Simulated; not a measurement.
# Na vacancy in Na₂CrO₄: how the atoms around it move

A Na vacancy in Na₂CrO₄, a crystal with space group Cmcm: charge state +1, in a supercell of 55 atoms whose total spin moment was set to 2 μB. The atoms were relaxed with PBEsol.

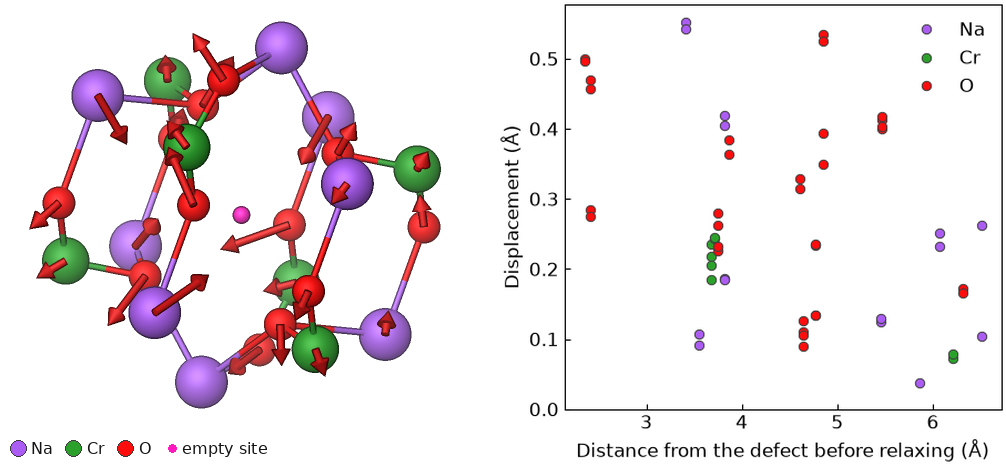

Left: the surroundings of the defect before relaxing, with arrows 3 times as long as the displacements. Right: how far each atom moves.

The nearest neighbours of the empty site are six O. Some of them move toward it and others away: O from 2.35–2.41 Å to 2.27–2.74 Å. Most of their motion is sideways. The largest displacement is 0.55 Å; beyond 4.6 Å, half the shortest distance between a defect and its periodic image, no atom moves by more than 0.54 Å.

The run (relaxation of atoms, PBEsol, spin-polarised, Na15Cr8O32, 55 atoms, charge +1, k-mesh 1×1×1, cutoff 420 eV) took 10 min on 4 threads of Arm Neoverse V1, shared host.
